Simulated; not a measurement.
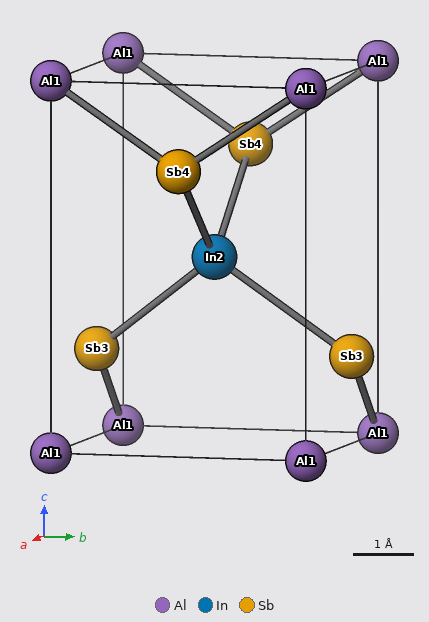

**Figure 1.** The input geometry (ball-and-stick view of the cell of the calculation, set on other vectors, seen slightly off an axis; atoms are numbered from 1 in the order of the input).

**AlInSb₂: single-point calculation**

The run: single-point calculation of AlInSb₂ (Pm, 4 atoms in the cell). Method and program: DFT PBEsol, scalar-relativistic, plane waves, PAW, no spin polarisation.

The structure derives from a Materials Project entry. It belongs to a series of runs on one base structure; here: atom 3 (Sb) moved by (-0.600, +0.000) A along y and z. Figures and captions count atoms from 1; the log counts them from 0 in places.

## Input
```yaml
crystal:
  lattice:
    - [4.4775490545, 0.0, 0.0]
    - [0.0, 4.4775490545, 0.0]
    - [0.0, 0.0, 6.3307047623]
  atoms:
    - { symbol: Al, position: [0.0, 0.0, 0.0] }
    - { symbol: In, position: [0.5, 0.5, 0.5] }
    - { symbol: Sb, position: [0.0, 0.365998118, 0.233493342] }
    - { symbol: Sb, position: [0.5, 0.0, 0.766506658] }
basis:
  ecutwfc: 420
kpoints:
  mp_grid: { grid: [8, 8, 6] }
hamiltonian:
  xc: pbesol
scf:
  occupations: { method: gaussian, width: 0.05 }
output:
  forces: true
  stress: true
  eigenvalues: true
  write_density: true
  write_potential: true
  elf: true
  volumetric_format: npy
```

Launch command:
```bash
dft run input.yaml --threads 2 --pin off --max-ram 5120MiB --backend cpu --events-out ev --progress --plain --runs-dir out
```

## The program's output
```
Engine: dft, x86_64-unknown-linux-gnu
Pseudopotentials: kind: paw
Pseudopotential: Al, paw, valence charge 3, recommended cutoff 420 eV (normal), Al.paw
Pseudopotential: In, paw, valence charge 13, recommended cutoff 420 eV (normal), In.paw
Pseudopotential: Sb, paw, valence charge 15, recommended cutoff 420 eV (normal), Sb.paw
Functional definition: PBEsol
  exchange = pbesol_x
  correlation = pbesol_c
Crystal: 4 atoms, lattice volume = 126.921 Å³
Basis set: ecut = 420 eV, 2477 PW (Γ), exchange–correlation on 60×60×90 points (8 copies of the dense FFT grid, shifted against one another)
Bands: 28, of which v1, the nominal top of the filled ones, is band 23 counted from 1 (22 counted from 0)
Symmetry: 2 space group operations
Space group: Pm (ITA 6), of the structure as read, at distance tolerance 5.0e-5 Å
k-points: 130 of 384 (time reversal used)
Non-local potential: Al, projectors of the file, l = 0: 2, l = 1: 2, l = 2: 1
Non-local potential: In, projectors of the file, l = 0: 2, l = 1: 2, l = 2: 2, l = 3: 2
Non-local potential: Sb, projectors of the file, l = 0: 2, l = 1: 2, l = 2: 2, l = 3: 2
PAW form: soft (Blöchl's): semilocal exchange-correlation on the pseudo side does not see the compensation charge
PAW frozen core: Al, regenerated for the run's functional, and the local potential with it (the file was generated under x = pbe(κ = 0.804, μ = 0.2195149727645171), c = pbe(β = 0.06672455060314922))
PAW frozen core: In, regenerated for the run's functional, and the local potential with it (the file was generated under x = pbe(κ = 0.804, μ = 0.2195149727645171), c = pbe(β = 0.06672455060314922))
PAW frozen core: Sb, regenerated for the run's functional, and the local potential with it (the file was generated under x = pbe(κ = 0.804, μ = 0.2195149727645171), c = pbe(β = 0.06672455060314922))
PAW one-centre angular grid: Al, 110 points (default); XC on 64 Gauss nodes
PAW one-centre angular grid: In, 590 points (default); XC on 64 Gauss nodes
PAW one-centre angular grid: Sb, 590 points (default); XC on 64 Gauss nodes
Initial density: superposition of atomic densities (neutral atoms: chi_scale 0, normalization atom), corrected by the library's trained network
Initial wavefunctions: pseudopotential atomic-orbital guess
Functional: x = pbesol(κ = 0.804, μ = 0.12345679012345678), c = pbesol(β = 0.046)
SCF iter   1: F=—  HF=-18865.012156 eV  |F-HF|=—  |Δ(HF+E_count)|=         —  Δρ=3.07e-3  dr2=1.55e-2  ethr=1.77e-3  ⟨swp⟩=7.4  Hψ=17320  notcnv=0
preconditioner: auto → Resta (q_TF=auto, 2.304 Å⁻¹)  ε∞=3.2  [insulator: Δε(μ)=0.250 eV  Ē_g=11.219 eV  σ=0.050 eV  W_gap=1.00  n_scr=28 (ndim 8)  ℏωp=16.8 eV  f_vac=0.042  D(μ)=0.00/eV (n_scr^D=0)  ε∞_Penn≈3.2]
SCF iter   2: F=—  HF=-18865.008879 eV  |F-HF|=—  |Δ(HF+E_count)|=   3.28e-3  Δρ=1.33e-3  dr2=3.22e-3  ethr=3.36e-5  ⟨swp⟩=2.2  Hψ=6760  notcnv=0  defer=4
SCF iter   3: F=—  HF=-18865.008527 eV  |F-HF|=—  |Δ(HF+E_count)|=   3.52e-4  Δρ=3.37e-4  dr2=2.76e-4  ethr=7.00e-6  ⟨swp⟩=2.9  Hψ=6461  notcnv=0  defer=4
SCF iter   4: F=—  HF=-18865.008593 eV  |F-HF|=—  |Δ(HF+E_count)|=   6.64e-5  Δρ=1.23e-4  dr2=4.37e-5  ethr=6.00e-7  ⟨swp⟩=2.9  Hψ=5810  notcnv=0  defer=4
SCF iter   5: F=—  HF=-18865.008561 eV  |F-HF|=—  |Δ(HF+E_count)|=   3.22e-5  Δρ=3.58e-5  dr2=2.28e-6  ethr=9.51e-8  ⟨swp⟩=2.9  Hψ=6487  notcnv=0  defer=4
SCF iter   6: F=—  HF=-18865.008565 eV  |F-HF|=—  |Δ(HF+E_count)|=   3.49e-6  Δρ=1.06e-5  dr2=1.60e-7  ethr=4.96e-9  ⟨swp⟩=2.0  Hψ=4554  notcnv=0  defer=4
SCF iter   7: F=-18865.008565 eV  HF=-18865.008565 eV  |F-HF|=1.63e-9  |Δ(HF+E_count)|=   1.61e-7  Δρ=3.49e-6  dr2=2.26e-8  ethr=2.17e-10  ⟨swp⟩=14.1  Hψ=28140  notcnv=0
SCF 1 converged in 7 iterations: F = -18865.008565 eV  dr2 = 2.26e-8
  greatest PAW one-centre occupation: 0.997 electrons in one spin orbital (limit 2), on the Sb atom at site 2 (counted from 0), in its partial waves of l = 2
```

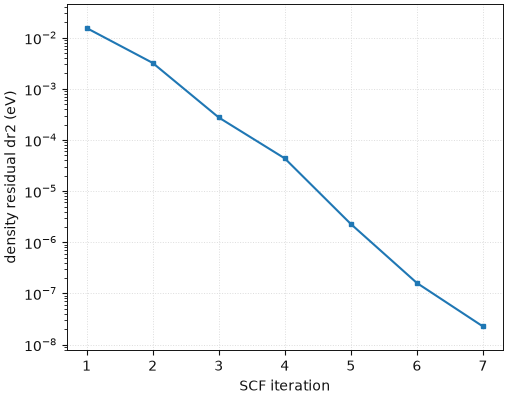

**Figure 2.** Convergence of the self-consistent field: density residual dr2 against the SCF iteration. The residual falls at every step.

```
SCF converged after 7 iterations
Free energy (F): -18865.008565 eV
Harris-Foulkes:  -18865.008565 eV  (|F-HF|=1.63e-9)
Internal energy: -18865.008565 eV  (E = F + TS)
E sigma→0 (E₀):  -18865.008565 eV
Entropy (-TS):   -0.000000 eV (-0.000 meV/atom)
Fermi energy:    6.836594 eV
--- Per-component energies (eV) ---
  E_band       = -480.038377
  E_kinetic    = 682.881543
  E_local      = -5282.076727  (includes V_loc(G=0)·N_el)
  E_nonlocal   = 1109.903513
  E_hartree    = 2315.344941
  E_xc         = -527.105758
  E_vxc        = -321.401472  (∫ρ·V_xc dr)
  E_paw        = -13541.154528  (= ΣΔE_a)
  E_vpaw       = -1300.034373  (= ΣTr[D̂ρ^β])
  E_aug_tail   = 0.000019  (compensation charges beyond the density's cutoff)
  E_ewald      = -3623.720322
  E_core_change = 0.918756  (= ΣΔE_core)
  E_smearing   = -0.000000  (= −TS)
  E_closure    = 0.000000  (closes the sum)
  Σ components = -18865.008565   (vs F -18865.008565, Δ=0.00e0)
--- Forces (eV/Å), atoms counted from 1 ---
  atom   1  Al    -0.00000000    -4.86327551    -3.33481560
  atom   2  In    -0.00000000    -0.25535153    -0.41926255
  atom   3  Sb     0.00000000     5.35842862     3.67620915
  atom   4  Sb     0.00000000    -0.23980516     0.07787925
  max |Σ_I F_I| component: 1.02e-5 eV/Å
--- Stress (GPa, compression-positive) ---
       -1.063955       0.000000       0.000000
        0.000000       6.265019       7.360901
        0.000000       7.360904       5.515590
  P = ⅓ Tr σ = 3.5722 GPa (35.722 kbar)
--- Band table (eV; the first three rows and the last of 130) ---
  k-point 0: bands = ["-21.8642", "-21.8453", "-21.8431", "-21.8392", "-21.8145", "-21.8091", "-21.7590", "-21.7157", "-21.6560", "-21.6534", "-7.9090", "-7.8517", "-7.8376", "-7.7986", "-7.7939", "-4.2290", "-2.2637", "0.7070", "4.2360", "4.6688", "5.9020", "6.4672", "6.7060", "7.0642", "7.8059", "8.4290", "9.3553", "9.4294"]
  k-point 1: bands = ["-21.8642", "-21.8453", "-21.8431", "-21.8391", "-21.8145", "-21.8091", "-21.7590", "-21.7157", "-21.6560", "-21.6534", "-7.9094", "-7.8517", "-7.8377", "-7.7983", "-7.7939", "-4.1467", "-2.4990", "1.0462", "4.3248", "4.6875", "5.3474", "6.1874", "6.3996", "7.6080", "7.9647", "8.4350", "9.2536", "9.8596"]
  k-point 2: bands = ["-21.8642", "-21.8454", "-21.8431", "-21.8391", "-21.8146", "-21.8091", "-21.7590", "-21.7157", "-21.6560", "-21.6534", "-7.9102", "-7.8519", "-7.8379", "-7.7977", "-7.7939", "-3.9083", "-2.9831", "1.8256", "4.0851", "4.5699", "5.1105", "5.8294", "5.9004", "7.7143", "8.2011", "8.8937", "9.1396", "10.8008"]
  k-point 129: bands = ["-21.8633", "-21.8454", "-21.8423", "-21.8377", "-21.8120", "-21.8102", "-21.7600", "-21.7132", "-21.6544", "-21.6539", "-7.9109", "-7.8804", "-7.8172", "-7.8127", "-7.7851", "-2.5233", "-2.2157", "1.0783", "1.2968", "3.1886", "3.6968", "4.1558", "4.2222", "9.3456", "9.5450", "10.6275", "10.6746", "11.0725"]
```

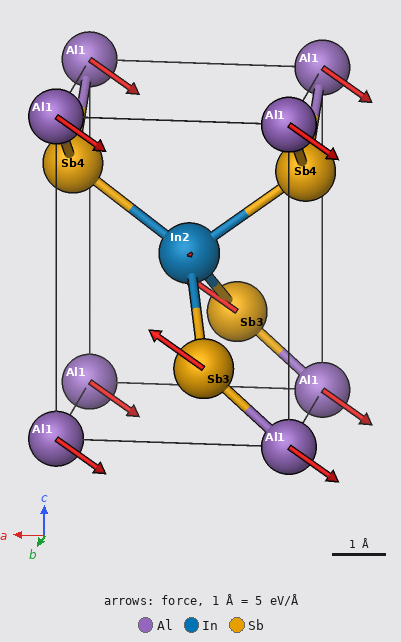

**Figure 3.** Forces on the atoms as red arrows (ball-and-stick view of the cell of the calculation, set on other vectors, seen at an oblique angle; atoms are numbered from 1 in the order of the input); the smallest are left out. The largest act on Sb3 (6.50 eV/Å); Al1 (5.90 eV/Å). The geometry is not a stationary point of this energy.

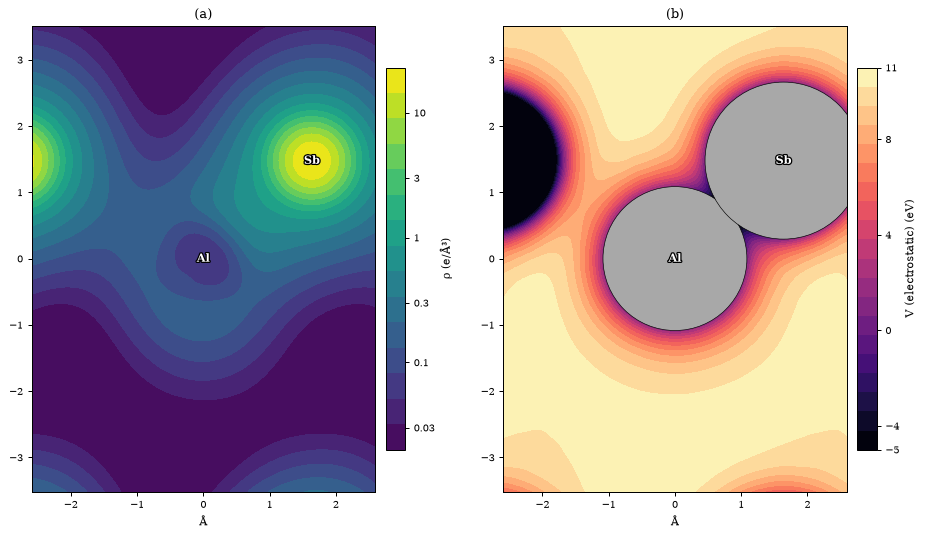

**Figure 4.** (a) valence electron density; (b) electrostatic potential (local pseudopotential plus Hartree) felt by an electron on the (010) plane of the conventional cell. Grey discs, where drawn, cover atomic cores. Al–Sb (2.21 Å): ρ at the midpoint is about 0.72 e/Å³. Away from the nuclei the density in this plane falls to 0.01 e/Å³ at its lowest. Outside the cores the potential energy rises away from the atoms and is highest about 2.5 Å from the nearest atoms; outside the discs it spans about 15 eV, and its zero is arbitrary. Core electrons are frozen (PAW), so the fields are smoothed inside the atomic spheres.

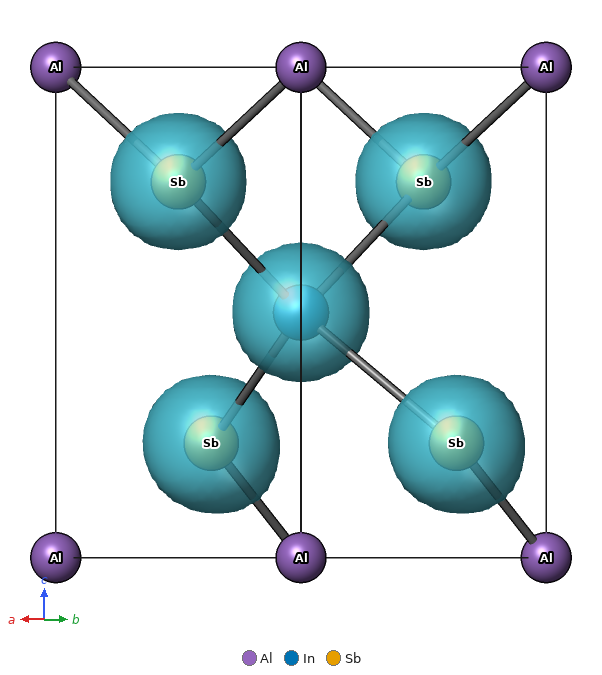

**Figure 5.** Isosurface of the valence charge density (pseudo) at 0.8 e/Å³ (cyan), seen along [110]. Sticks mark near contacts. The outline is the cell set on symmetry axes. At this value the density breaks into separate islands; it holds about 65 % of the electrons treated as valence (semicore included). It is pinched off along the Al–Sb (2.21 Å), In–Sb (2.80 Å) and In–Sb (2.87 Å) contacts. On the grid the lowest density along these lines, outside the cores, is 0.59 e/Å³ (Al–Sb, 2.21 Å), 0.35 e/Å³ (In–Sb, 2.80 Å) and 0.32 e/Å³ (In–Sb, 2.87 Å).

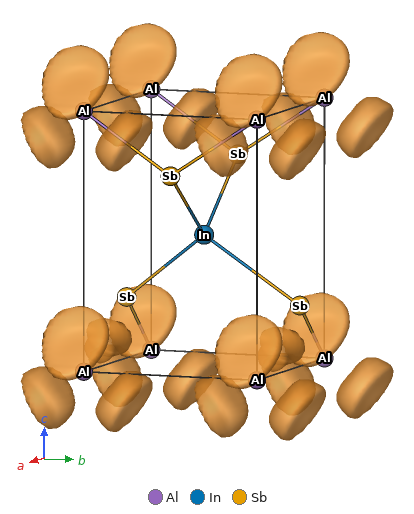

**Figure 6.** Isosurface of the electron localisation function at 0.7 (orange), seen slightly off an axis. Only the valence region is drawn (cores and ρ < 0.01 e/Å³ removed). Sticks mark near contacts. The outline is the cell set on symmetry axes. Along the contacts the grid gives the following. In–Sb (2.80 Å): the ELF peaks at about 0.65 between the atoms.

## Results in brief

| quantity | value |
| --- | --- |
| outcome | converged |
| space group (tolerance 0.01 Å) | Pm (6) |
| electrons treated | 46 |
| free energy | −18865.0086 eV |
| Fermi energy | 6.837 eV |
| gap on the k-point mesh | 0.26 eV |
| pressure | 3.57 GPa |
| largest force (length of the vector) | 6.498 eV/Å |
| hardware | 2 threads of Intel Xeon @ 2.50GHz (Skylake/Cascade Lake), 189 GiB of memory available, shared host |
| wall time | 52 s (CPU time 1.7 min) |
| peak memory | 0.65 GiB |
